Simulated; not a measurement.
# Direct or indirect: AlAs (F-43m)

```cif
data_structure
_symmetry_space_group_name_H-M 'F-43m'
_symmetry_Int_Tables_number 216
_cell_length_a 5.6608
_cell_length_b 5.6608
_cell_length_c 5.6608
_cell_angle_alpha 90.000
_cell_angle_beta 90.000
_cell_angle_gamma 90.000
_cell_volume 181.40
loop_
_atom_site_label
_atom_site_type_symbol
_atom_site_symmetry_multiplicity
_atom_site_Wyckoff_symbol
_atom_site_fract_x
_atom_site_fract_y
_atom_site_fract_z
_atom_site_occupancy
As1 As 4 c 0.25000 0.25000 0.25000 1
Al1 Al 4 a 0.00000 0.00000 0.00000 1
```

Method: PBE, independent particles, without spin-orbit coupling, line width 0.15 eV (Gaussian). The band structure gives a fundamental gap of 1.44 eV. The spectrum of vertical transitions near the edge:

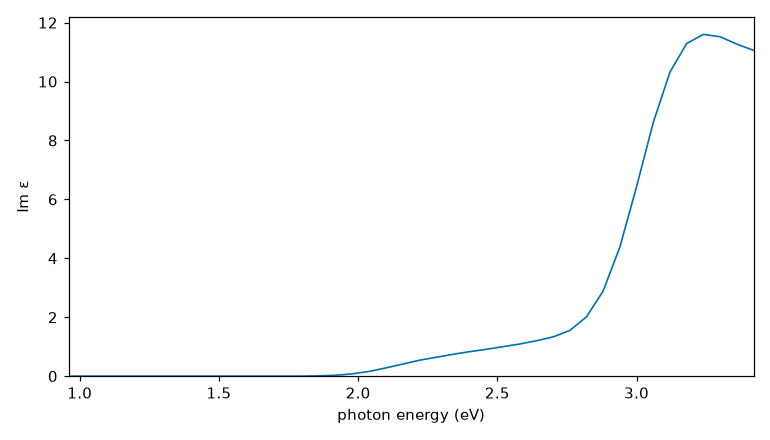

Task: Is the gap direct or indirect, and about where do vertical transitions set in?

Result: Indirect, by the band path, whose least direct gap is 2.05 eV. The curves fit this: they stay near zero above 1.44 eV and rise only from about 2.1 eV, though a forbidden direct transition would look alike. Lines are broadened by 0.15 eV, which spreads the edge, and phonons, which would give weak absorption from the fundamental gap up, are left out.

Measured cost of the runs behind these results (PBE, AlAs, 2 atoms, k-mesh 7×7×7, cutoff 420 eV), all on 4 threads of Arm Neoverse V2, shared host:

| run | dense mesh | wall time |
| --- | --- | --- |
| SCF and bands | – | 0.77 s |
| SCF and optical response | 10×10×10 | 5.3 s |

[Logs are printed without paths, hosts, clocks, repeated set-up lines and the standing remarks that a program may print on its own settings, such as how far it seeks lower states.]
